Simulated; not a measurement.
## Charge state 0 of V_F (site 2) in YF3 (Pnma)

Wanted: the geometry of V_F (site 2) at charge 0 in YF3 (Pnma), and the states that it brings. We take a cell of 64 host atoms with 1 F taken out.

Main program and level: unnamed code; plane-wave PAW DFT, PBEsol; relaxation and single points of a defect supercell.

### Step 1. The structure

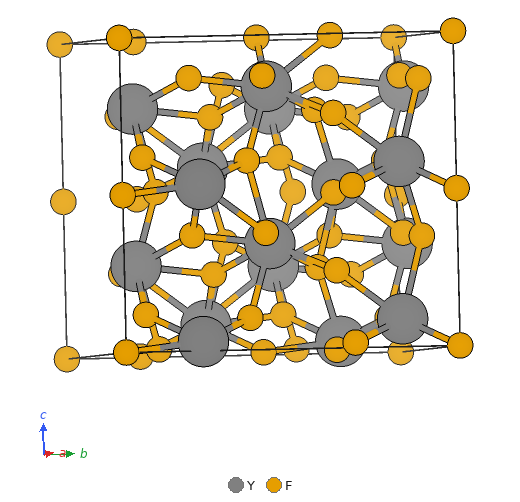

Start, viewed slightly off an axis; yttrium grey, fluorine orange. Bonds to atoms that aren't drawn are left out. Some periodic images of atoms are drawn too.

The cell holds 63 atoms: 16 Y and 47 F. Cell: a = 9.320 Å, b = 9.320 Å, c = 8.738 Å, α = 90.0°, β = 90.0°, γ = 85.6°. It derives from YF3 (space group Pnma). Nearest the centre at fractional (0.614, 0.449, 0.689): Y36 at 2.28 Å, Y40 at 2.28 Å, Y37 at 2.30 Å, F47 at 2.50 Å, F42 at 2.56 Å, F22 at 2.57 Å, F28 at 2.58 Å, F59 at 2.58 Å.

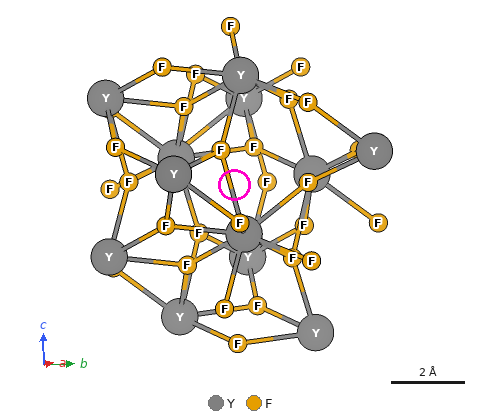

The atoms within 5 Å of the centre. A ring marks the centre wherever it is empty.

As a file:

```xyz
63
Lattice="6.3310 6.8394 0.0000 -6.3310 6.8394 0.0000 0.0000 0.0000 8.7381" Properties=species:S:1:pos:R:3 pbc="T T T"
Y    -2.3368    5.1295    4.1010
Y     3.9943    5.1295    4.1010
Y    -0.8287    1.7098    1.9165
Y    -0.8287    8.5492    1.9165
Y     0.8287    5.1295    2.4525
Y     0.8287   11.9689    2.4525
Y    -3.9943    8.5492    0.2680
Y     2.3368    8.5492    0.2680
F     1.0450    2.9878    1.6515
F     1.0450    9.8272    1.6515
F     2.1205    3.8515    3.8360
F     2.1205   10.6909    3.8360
F    -2.1205    7.2712    0.5330
F     4.2105    7.2712    0.5330
F    -1.0450    6.4075    2.7175
F     5.2860    6.4075    2.7175
F    -3.0192    8.5492    2.5753
F     3.3118    8.5492    2.5753
F    -0.1463    5.1295    0.3908
F    -0.1463   11.9689    0.3908
F     0.1463    1.7098    3.9782
F     0.1463    8.5492    3.9782
F    -3.3118    5.1295    1.7937
F     3.0192    5.1295    1.7937
F    -5.2860    7.2712    1.6515
F     1.0450    7.2712    1.6515
F    -4.2105    6.4075    3.8360
F     2.1205    6.4075    3.8360
F    -2.1205    2.9878    0.5330
F    -2.1205    9.8272    0.5330
F    -1.0450    3.8515    2.7175
F    -1.0450   10.6909    2.7175
Y    -2.3368    5.1295    8.4700
Y     3.9943    5.1295    8.4700
Y    -0.8287    1.7098    6.2855
Y    -0.8287    8.5492    6.2855
Y     0.8287    5.1295    6.8216
Y     0.8287   11.9689    6.8216
Y    -3.9943    8.5492    4.6370
Y     2.3368    8.5492    4.6370
F     1.0450    2.9878    6.0206
F     1.0450    9.8272    6.0206
F     2.1205    3.8515    8.2051
F     2.1205   10.6909    8.2051
F    -2.1205    7.2712    4.9020
F     4.2105    7.2712    4.9020
F    -1.0450    6.4075    7.0865
F     5.2860    6.4075    7.0865
F    -3.0192    8.5492    6.9444
F     3.3118    8.5492    6.9444
F    -0.1463    5.1295    4.7598
F    -0.1463   11.9689    4.7598
F     0.1463    1.7098    8.3472
F     0.1463    8.5492    8.3472
F    -3.3118    5.1295    6.1627
F     3.0192    5.1295    6.1627
F    -5.2860    7.2712    6.0206
F    -4.2105    6.4075    8.2051
F     2.1205    6.4075    8.2051
F    -2.1205    2.9878    4.9020
F    -2.1205    9.8272    4.9020
F    -1.0450    3.8515    7.0865
F    -1.0450   10.6909    7.0865
```

Known beforehand: the electronic dielectric constant, (2.82, 2.74, 2.68), and the static one, (10.04, 9.91, 15.72), computed on the host (DFPT, PBEsol).

The cell's shortest repeat is 8.7 Å.

The run is spin-polarised, with the moment locked to 1 μB.

### Step 2. Geometry, PBEsol

The atoms start from small random displacements. Forces are taken at the zone centre alone. The electron count is odd, so at least one spin is unpaired; this run locks the moment at 1 μB.

q0_M1.relax/input.yaml

```yaml
crystal:
  lattice:
    - [6.33103599, 6.83936157, 0.0]
    - [-6.33103599, 6.83936157, 0.0]
    - [0.0, 0.0, 4.36903083]
  atoms:
    - { symbol: "Y", position: [0.19045052, 0.55954948, 0.93865484] }
    - { symbol: "Y", position: [0.69045052, 0.05954948, 0.93865484] }
    - { symbol: "Y", position: [0.05954948, 0.19045052, 0.43865484] }
    - { symbol: "Y", position: [0.55954948, 0.69045052, 0.43865484] }
    - { symbol: "Y", position: [0.44045052, 0.30954948, 0.56134516] }
    - { symbol: "Y", position: [0.94045052, 0.80954948, 0.56134516] }
    - { symbol: "Y", position: [0.30954948, 0.94045052, 0.06134516] }
    - { symbol: "Y", position: [0.80954948, 0.44045052, 0.06134516] }
    - { symbol: F, position: [0.30095837, 0.13589914, 0.37800919] }
    - { symbol: F, position: [0.80095837, 0.63589913, 0.37800919] }
    - { symbol: F, position: [0.44904163, 0.11410086, 0.87800919] }
    - { symbol: F, position: [0.94904163, 0.61410087, 0.87800919] }
    - { symbol: F, position: [0.36410086, 0.69904163, 0.12199081] }
    - { symbol: F, position: [0.86410086, 0.19904163, 0.12199081] }
    - { symbol: F, position: [0.38589914, 0.55095837, 0.62199081] }
    - { symbol: F, position: [0.88589914, 0.05095837, 0.62199081] }
    - { symbol: F, position: [0.38655222, 0.86344778, 0.58945129] }
    - { symbol: F, position: [0.88655222, 0.36344778, 0.58945129] }
    - { symbol: F, position: [0.36344778, 0.38655222, 0.08945129] }
    - { symbol: F, position: [0.86344778, 0.88655222, 0.08945129] }
    - { symbol: F, position: [0.13655222, 0.11344778, 0.91054871] }
    - { symbol: F, position: [0.63655222, 0.61344778, 0.91054871] }
    - { symbol: F, position: [0.11344778, 0.63655222, 0.41054871] }
    - { symbol: F, position: [0.61344778, 0.13655222, 0.41054871] }
    - { symbol: F, position: [0.11410086, 0.94904163, 0.37800919] }
    - { symbol: F, position: [0.61410087, 0.44904163, 0.37800919] }
    - { symbol: F, position: [0.13589914, 0.80095837, 0.87800919] }
    - { symbol: F, position: [0.63589913, 0.30095837, 0.87800919] }
    - { symbol: F, position: [0.05095837, 0.38589914, 0.12199081] }
    - { symbol: F, position: [0.55095837, 0.88589914, 0.12199081] }
    - { symbol: F, position: [0.19904163, 0.36410086, 0.62199081] }
    - { symbol: F, position: [0.69904163, 0.86410086, 0.62199081] }
  supercell: [1, 1, 2]
  defects: [{ vacancy: 57 }]
basis:
  ecutwfc: 420
  xc_grid: 2
hamiltonian:
  xc: pbesol
kpoints:
  mp_grid: { grid: [1, 1, 1] }
magnetization:
  spin_polarized: true
  initial_magnetization: 1
  spin_locking: { lock_magnetization: hard }
scf:
  occupations: { method: fixed }
  max_iter: 80
output:
  forces: true
  charged_corrections: { epsilon: [2.82, 2.74, 2.68], static_epsilon: [10.04, 9.91, 15.72] }
relax:
  f_tol: 0.01
  max_steps: 80
  random_displacement: { seed: 5033 }
checkpoint:
  write: "../q0_M1.relax.run"
  compress: false
  write_wavefunctions: true
  write_every: 100000
```

On the command line:

```sh
dft run input.yaml --threads 4 --pin off --max-ram 6594MiB --backend cpu --events-out ev --progress --plain --runs-dir out
```

Numbers of over 12 decimals in the logs are rounded to 6 here.

Output:

```text
[... repeated set-up lines and file paths are left out, and long positions are rounded to six places ...]
Engine: dft, x86_64-unknown-linux-gnu
Pseudopotentials: kind: paw
Pseudopotential: Y, paw, valence charge 11, recommended cutoff 420 eV (normal), Y.paw
Pseudopotential: F, paw, valence charge 7, recommended cutoff 420 eV (normal), F.paw
Functional definition: PBEsol
  exchange = pbesol_x
  correlation = pbesol_c
Crystal: 63 atoms, lattice volume = 756.720 Å³
Basis set: ecut = 420 eV, 14795 PW (Γ), exchange–correlation on 128×128×120 points (8 copies of the dense FFT grid, shifted against one another)
Bands: 316, of which v1, the nominal top of the filled ones, is band 253 counted from 1 (252 counted from 0)
Symmetry: 1 space group operations
k-points: 1
Non-local potential: Y, projectors of the file, l = 0: 3, l = 1: 2, l = 2: 2, l = 3: 1
Non-local potential: F, projectors of the file, l = 0: 2, l = 1: 2, l = 2: 1
PAW form: soft (Blöchl's): semilocal exchange-correlation on the pseudo side does not see the compensation charge
PAW frozen core: Y, regenerated for the run's functional, and the local potential with it (the file was generated under x = pbe(κ = 0.804, μ = 0.219515), c = pbe(β = 0.066725))
PAW frozen core: F, regenerated for the run's functional, and the local potential with it (the file was generated under x = pbe(κ = 0.804, μ = 0.219515), c = pbe(β = 0.066725))
PAW one-centre angular grid: Y, 590 points (default); XC on 64 Gauss nodes
PAW one-centre angular grid: F, 110 points (default); XC on 64 Gauss nodes
Initial density: superposition of atomic densities (chi_scale 0.1, normalization cell, long waves kept (reshape's long-wave potential 0.23 eV rms))
Starting moments: Σ|m| = 1 μB on 63 of 63 sites
Initial wavefunctions: pseudopotential atomic-orbital guess
Functional: x = pbesol(κ = 0.804, μ = 0.123457), c = pbesol(β = 0.046)
SCF iter   1: F=—  HF=-98493.365963 eV  |F-HF|=—  |Δ(HF+E_count)|=         —  Δρ=5.52e-2 (↑5.52e-2 ↓5.36e-2)  dr2=8.45e1  dr2_m=7.60e-2  M=1.000 μB ∫|m|=1.063 μB  β_m=0.30  ethr=3.10e-3  ⟨swp⟩=5.0  Hψ=1846  notcnv=0  defer=120
preconditioner: auto → Resta (q_TF=auto, 2.550 Å⁻¹)  ε∞=4.3  [insulator: Δε(μ)=1.810 eV  Ē_g=16.083 eV  n_scr=218 (ndim 8)  ℏωp=29.4 eV  f_vac=0.000  ε∞_Penn≈4.3]
spin=Collinear: Resta preconditioning applied to the charge; magnetization (m = ρ↑ − ρ↓) channel mixes plain (no charge-response kernel on spin).
SCF iter   2: F=—  HF=-98475.379219 eV  |F-HF|=—  |Δ(HF+E_count)|=    1.80e1  Δρ=2.25e-2 (↑2.25e-2 ↓2.17e-2)  dr2=2.04e1  dr2_m=4.39e-2  M=1.000 μB ∫|m|=1.051 μB  β_m=0.40  ethr=3.10e-3  ⟨swp⟩=3.0  Hψ=1028  notcnv=0  defer=120
SCF iter   3: F=—  HF=-98470.205638 eV  |F-HF|=—  |Δ(HF+E_count)|=    5.17e0  Δρ=9.15e-3 (↑9.06e-3 ↓9.15e-3)  dr2=4.36e0  dr2_m=1.10e-2  M=1.000 μB ∫|m|=1.053 μB  β_m=0.62  ethr=3.10e-3  ⟨swp⟩=3.5  Hψ=994  notcnv=0  defer=120
SCF iter   4: F=—  HF=-98469.011833 eV  |F-HF|=—  |Δ(HF+E_count)|=    1.19e0  Δρ=3.05e-3 (↑2.93e-3 ↓3.05e-3)  dr2=2.18e-1  dr2_m=3.06e-4  M=1.000 μB ∫|m|=1.030 μB  β_m=0.80  ethr=8.64e-4  ⟨swp⟩=3.5  Hψ=1199  notcnv=0  defer=122
SCF iter   5: F=—  HF=-98469.062978 eV  |F-HF|=—  |Δ(HF+E_count)|=   5.11e-2  Δρ=2.16e-3 (↑2.16e-3 ↓2.14e-3)  dr2=8.82e-2  dr2_m=2.30e-5  M=1.000 μB ∫|m|=1.023 μB  β_m=0.68  ethr=4.32e-5  ⟨swp⟩=4.0  Hψ=946  notcnv=0  defer=123
SCF iter   6: F=—  HF=-98469.049479 eV  |F-HF|=—  |Δ(HF+E_count)|=   1.35e-2  Δρ=3.93e-4 (↑3.75e-4 ↓3.93e-4)  dr2=4.15e-3  dr2_m=1.48e-5  M=1.000 μB ∫|m|=1.022 μB  β_m=0.84  ethr=1.75e-5  ⟨swp⟩=3.0  Hψ=993  notcnv=0  defer=123
SCF iter   7: F=—  HF=-98469.051142 eV  |F-HF|=—  |Δ(HF+E_count)|=   1.66e-3  Δρ=1.07e-4 (↑1.05e-4 ↓1.07e-4)  dr2=2.79e-4  dr2_m=1.54e-6  M=1.000 μB ∫|m|=1.022 μB  β_m=0.92  ethr=8.21e-7  ⟨swp⟩=3.5  Hψ=904  notcnv=0  defer=123
SCF iter   8: F=—  HF=-98469.052971 eV  |F-HF|=—  |Δ(HF+E_count)|=   1.83e-3  Δρ=7.28e-5 (↑7.28e-5 ↓7.25e-5)  dr2=9.14e-5  dr2_m=2.83e-8  M=1.000 μB ∫|m|=1.022 μB  β_m=0.78  ethr=5.52e-8  ⟨swp⟩=2.0  Hψ=1106  notcnv=0  defer=123
SCF iter   9: F=—  HF=-98469.052958 eV  |F-HF|=—  |Δ(HF+E_count)|=   1.25e-5  Δρ=1.78e-5 (↑1.74e-5 ↓1.78e-5)  dr2=7.63e-6  dr2_m=2.10e-8  M=1.000 μB ∫|m|=1.022 μB  β_m=0.87  ethr=1.81e-8  ⟨swp⟩=2.0  Hψ=986  notcnv=0  defer=123
SCF iter  10: F=-98469.052965 eV  HF=-98469.052965 eV  |F-HF|=2.65e-7  |Δ(HF+E_count)|=   6.30e-6  Δρ=3.26e-6 (↑3.21e-6 ↓3.26e-6)  dr2=3.96e-7  dr2_m=8.36e-10  M=1.000 μB ∫|m|=1.022 μB  ethr=4.95e-10  ⟨swp⟩=3.5  Hψ=1619  notcnv=0
SCF 1 converged in 10 iterations: F = -98469.052965 eV  dr2 = 3.96e-7
  greatest PAW one-centre occupation: 0.993 electrons in one spin orbital (limit 2), on the Y atom at site 34 (counted from 0), in its partial waves of l = 0
relax step   1: F+E_penalty+E_count = -98469.05296506 eV  Δ(F+E_penalty+E_count) = +0.000e0 eV  max|allowed force component| = 1.072e0 eV/Å  Δτ_max = 0.0000 Å  (10 SCF iters, dr2 threshold 2.50e-6 eV, accepted)
[... the SCF cycles and remarks between the steps are left out from here to the last step ...]
relax step   2: F+E_penalty+E_count = -98469.89344588 eV  Δ(F+E_penalty+E_count) = -8.405e-1 eV  max|allowed force component| = 5.191e-1 eV/Å  Δτ_max = 0.1330 Å  (6 SCF iters, dr2 threshold 7.19e-5 eV, accepted)
relax step   3: F+E_penalty+E_count = -98470.18216587 eV  Δ(F+E_penalty+E_count) = -2.887e-1 eV  max|allowed force component| = 9.172e-2 eV/Å  Δτ_max = 0.0969 Å  (5 SCF iters, dr2 threshold 1.68e-5 eV, accepted)
relax step   4: F+E_penalty+E_count = -98470.18811780 eV  Δ(F+E_penalty+E_count) = -5.952e-3 eV  max|allowed force component| = 3.798e-2 eV/Å  Δτ_max = 0.0162 Å  (6 SCF iters, dr2 threshold 5.26e-7 eV, accepted)
SCF iter   1: F=—  HF=-98470.187337 eV  |F-HF|=—  |Δ(HF+E_count)|=         —  Δρ=1.69e-4 (↑1.69e-4 ↓1.64e-4)  dr2=5.16e-4  dr2_m=4.34e-6  M=1.000 μB ∫|m|=1.022 μB  β_m=0.30  ethr=7.14e-7  ⟨swp⟩=4.5  Hψ=1280  notcnv=0  defer=123
SCF iter   2: F=—  HF=-98470.187240 eV  |F-HF|=—  |Δ(HF+E_count)|=   9.66e-5  Δρ=1.15e-4 (↑1.15e-4 ↓1.11e-4)  dr2=2.35e-4  dr2_m=2.11e-6  M=1.000 μB ∫|m|=1.022 μB  β_m=0.60  ethr=1.02e-7  ⟨swp⟩=1.0  Hψ=676  notcnv=0  defer=119
SCF iter   3: F=—  HF=-98470.187175 eV  |F-HF|=—  |Δ(HF+E_count)|=   6.54e-5  Δρ=1.50e-5 (↑1.50e-5 ↓1.48e-5)  dr2=4.13e-6  dr2_m=2.07e-8  M=1.000 μB ∫|m|=1.022 μB  β_m=0.69  ethr=4.66e-8  ⟨swp⟩=2.0  Hψ=937  notcnv=0  defer=118
SCF iter   4: F=—  HF=-98470.188647 eV  |F-HF|=—  |Δ(HF+E_count)|=   1.47e-3  Δρ=7.23e-6 (↑7.23e-6 ↓7.16e-6)  dr2=9.94e-7  dr2_m=2.34e-9  M=1.000 μB ∫|m|=1.022 μB  β_m=0.66  ethr=8.17e-10  ⟨swp⟩=2.5  Hψ=993  notcnv=0  defer=118
iter 5 did not close the SCF: its close was put off for a magnetic moment that had not settled (scf_convergence_deferred on its scf_iter line)
SCF iter   5: F=-98470.188647 eV  HF=-98470.188647 eV  |F-HF|=5.53e-10  |Δ(HF+E_count)|=   1.81e-7  Δρ=1.53e-6 (↑1.47e-6 ↓1.53e-6)  dr2=4.72e-8  dr2_m=5.59e-10  M=1.000 μB ∫|m|=1.022 μB  β_m=0.82  ethr=1.98e-11  ⟨swp⟩=2.5  Hψ=2074  notcnv=0
SCF iter   6: F=-98470.188647 eV  HF=-98470.188647 eV  |F-HF|=2.62e-10  |Δ(HF+E_count)|=   9.20e-9  Δρ=5.00e-7 (↑4.86e-7 ↓5.00e-7)  dr2=4.58e-9  dr2_m=2.85e-11  M=1.000 μB ∫|m|=1.022 μB  ethr=9.34e-12  ⟨swp⟩=1.0  Hψ=1432  notcnv=0
SCF 5 converged in 6 iterations: F = -98470.188647 eV  dr2 = 4.58e-9
relax step   5: F+E_penalty+E_count = -98470.18864728 eV  Δ(F+E_penalty+E_count) = -5.295e-4 eV  max|allowed force component| = 4.270e-3 eV/Å  Δτ_max = 0.0040 Å  (6 SCF iters, accepted)
NSCF: frozen V_eff on 1 k-points
the band table was solved once a step of the walk had ended and its energy, with any forces and stress, was formed, with the checks that follow a solve (2669 applications of the Hamiltonian). They found nothing against the state; [...]
SCF converged after 6 iterations
Stability checked in part: among states of this total moment the steps that led to this state did not find it unstable. No probe was made; neither looks for a lower state of another moment (fixed_total_moment; see scf.lower_state_search)
Magnetization: 1.0000 μB (253.0000 up, 252.0000 down)
Absolute magnetization: 1.0239 μB (∫|ρ↑−ρ↓|, with the PAW one-centre terms)
Spin contamination: 0.0009 ħ² per cell (⟨S²⟩ above its minimum at these occupations)
Per-site moments (μB) at R_I (Å): [(0.000435459, 0.941459), (0.000608313, 0.939228), (0.000104552, 0.941087), [... 60 left out ...]
Free energy (F): -98470.188647 eV
Harris-Foulkes:  -98470.188647 eV  (|F-HF|=2.62e-10)
Internal energy: -98470.188647 eV  (E = F + TS)
E sigma→0 (E₀):  -98470.188647 eV
Fermi energy:    10.908681 (↑ 10.908681, ↓ 5.445114) eV
--- Per-component energies (eV) ---
  E_band       = -2588.089088
  E_kinetic    = 14592.477364
  E_local      = -32670.843691  (includes V_loc(G=0)·N_el)
  E_nonlocal   = 4282.414486
  E_hartree    = 11576.935985
  E_xc         = -6472.467611
  E_vxc        = -7976.628940  (∫ρ·V_xc dr)
  E_paw        = -53479.169310  (= ΣΔE_a)
  E_vpaw       = -3969.477565  (= ΣTr[D̂ρ^β])
  E_aug_tail   = 0.096271  (compensation charges beyond the density's cutoff)
  E_ewald      = -36304.007309
  E_core_change = 4.375168  (= ΣΔE_core)
  E_smearing   = -0.000000  (= −TS)
  E_closure    = -0.000000  (closes the sum)
  Σ components = -98470.188647   (vs F -98470.188647, Δ=0.00e0)
--- Forces (eV/Å), atoms counted from 1 ---
  atom   1  Y      0.00066094     0.00224522    -0.00157852
  atom   2  Y      0.00071280    -0.00180584    -0.00077855
  [... 19 atoms left out ...]
  atom  22  F      0.00119953    -0.00213669     0.00180905
  [... 5 atoms left out ...]
  atom  28  F     -0.00085939    -0.00072886     0.00339777
  [... 7 atoms left out ...]
  atom  36  Y      0.00082648     0.00116094     0.00025453
  atom  37  Y     -0.00086004     0.00241809    -0.00058302
  [... 2 atoms left out ...]
  atom  40  Y     -0.00169436     0.00090486    -0.00426957
  [... 1 atom left out ...]
  atom  42  F      0.00033706    -0.00239696     0.00079351
  [... 4 atoms left out ...]
  atom  47  F      0.00276165     0.00183322    -0.00241490
  [... 2 atoms left out ...]
  atom  50  F     -0.00180548    -0.00001824    -0.00092806
  atom  51  F      0.00106578     0.00032253    -0.00110769
  [... 7 atoms left out ...]
  atom  59  F     -0.00157544     0.00140490    -0.00078315
  [... 4 atoms left out ...]
  max |Σ_I F_I| component: 7.12e-6 eV/Å
--- Band table (eV) ---
  k-point 0 ↑: bands = ["-33.1046", "-33.0932", "-33.0835", "-33.0751", [... 308 left out ...] "15.3871", "15.3932", "15.4320", "15.4491"]
  k-point 0 ↓: bands = ["-33.1031", "-33.0916", "-33.0826", "-33.0744", [... 308 left out ...] "15.4065", "15.4231", "15.4487", "15.4736"]
--- Relaxed structure (5 steps of the walk, 5 accepted, 0 SCFs on fresh bases) ---
  F+E_penalty+E_count = -98470.18864728 eV   max|allowed force component| = 4.270e-3 eV/Å
  atoms:
    - { symbol: Y, position: [0.190231, 0.559219, 0.468134] }
    - { symbol: Y, position: [0.690578, 0.059181, 0.468120] }
    [... 19 atoms left out ...]
    - { symbol: F, position: [0.633709, 0.609902, 0.458973] }
    [... 5 atoms left out ...]
    - { symbol: F, position: [0.633675, 0.302808, 0.444585] }
    [... 7 atoms left out ...]
    - { symbol: Y, position: [0.560272, 0.689855, 0.717605] }
    - { symbol: Y, position: [0.440351, 0.307816, 0.778547] }
    [... 2 atoms left out ...]
    - { symbol: Y, position: [0.810082, 0.439338, 0.531386] }
    [... 1 atom left out ...]
    - { symbol: F, position: [0.800130, 0.633060, 0.689362] }
    [... 4 atoms left out ...]
    - { symbol: F, position: [0.392202, 0.546773, 0.807813] }
    [... 2 atoms left out ...]
    - { symbol: F, position: [0.885116, 0.363187, 0.791298] }
    - { symbol: F, position: [0.364736, 0.386635, 0.543270] }
    [... 7 atoms left out ...]
    - { symbol: F, position: [0.636424, 0.303019, 0.932689] }
    [... 4 atoms left out ...]
```

Wall time 34 s (4 threads of Intel Xeon Platinum 8375C at 2.90GHz (Ice Lake), shared host); peak memory 1.7 GiB.

Step by step:

```tsv
step	energy less that of the first step (eV)	largest force component (eV/Å)
1	0.0000	1.0722
2	-0.8405	0.5191
3	-1.1292	0.0917
4	-1.1352	0.0380
5	-1.1357	0.0043
```

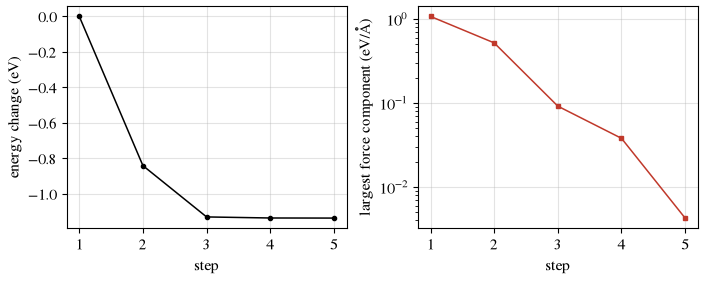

Energy and largest force along the relaxation.

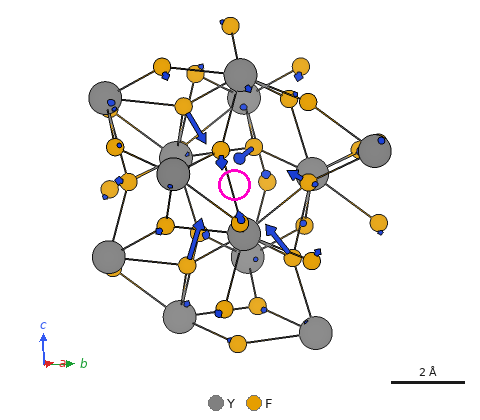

Displacements in the relaxation from the typed sites near the centre, exaggerated, the mean shift taken out; the longest in the cell stands for 0.07 Å. A ring marks the centre wherever it is empty.

The atoms that moved most (Å, from the sites as typed, ahead of the random displacement, the mean shift of all atoms taken out):

```tsv
atom	dx	dy	dz	length
F47	0.062	0.018	-0.018	0.067
F28	-0.030	0.001	0.058	0.066
F22	0.000	-0.040	0.042	0.058
F59	-0.014	0.021	-0.045	0.052
F42	0.008	-0.022	0.013	0.026
F24	-0.007	0.023	0.008	0.026
F50	-0.012	-0.008	-0.020	0.025
F49	-0.017	-0.009	-0.002	0.019
```

The largest force component ends at 0.0043 eV/Å, within the tolerance of 0.01 eV/Å. The energy fell by 1.14 eV, counted from the randomly displaced start.

Neighbours of the ideal centre at the end:

```tsv
atom	distance (Å)
Y36	2.275
Y40	2.284
Y37	2.301
F47	2.428
F22	2.523
F59	2.527
F42	2.531
F28	2.533
```

[end of part 1 of 2]

[Logs are printed without paths, hosts, clocks, repeated set-up lines and the standing remarks that a program may print on its own settings, such as how far it seeks lower states.]

[Hosts, paths, dates, database ids (printed as entryN), source tags and the programs' standing remarks are cut or masked in the printed files.]

[A defect's name tells the site on which it was built; relaxed atoms can leave that site.]

[For some hosts the program warned that the k-mesh of the response run may be too coarse for force constants and the static dielectric constant; such warnings are not shown here.]
